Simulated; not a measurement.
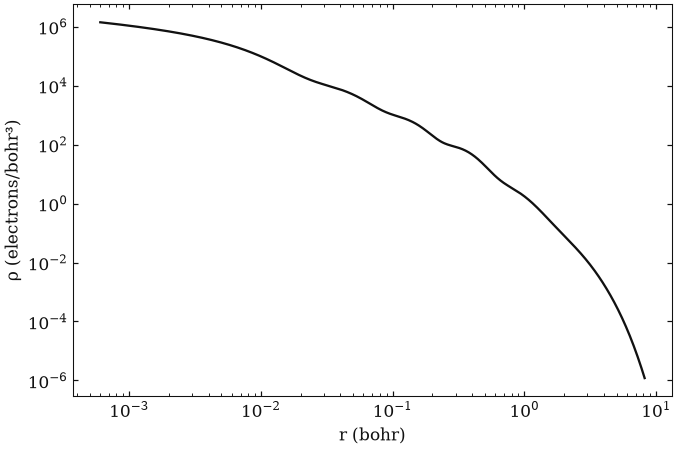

The Bi⁺ ion in the configuration [Xe] 4f14 5d10 6s2 6p2 (open shells shared over both j by 2j + 1). Method: Dirac Kohn-Sham, PBE, spin-unpolarised, spherical densities, finite nucleus; computed with the in-house radial solver.

The plot shows the electron density ρ(r) on a logarithmic scale.

Question: Read the plot.

Answer: The density falls from 1.4×10⁶ electrons/bohr³ at the inner end (r = 0.00060 bohr) to 0.001 at r = 4.34 bohr, a common measure of the size of an atom or ion. The highest occupied orbital, 6p3/2 (⟨r⟩ = 2.90 bohr, −10.8 eV), is also the most diffuse and sets the fall-off far out: over the last part drawn ln ρ falls by 1.8 per bohr, against 2√(−2ε) = 1.8 for the pure exponential. The steps in the slope mark the shells; the radial density has its minima at 0.021, 0.087 and 0.25 bohr.

The run behind this took 0.17 s on one thread (processor not recorded).
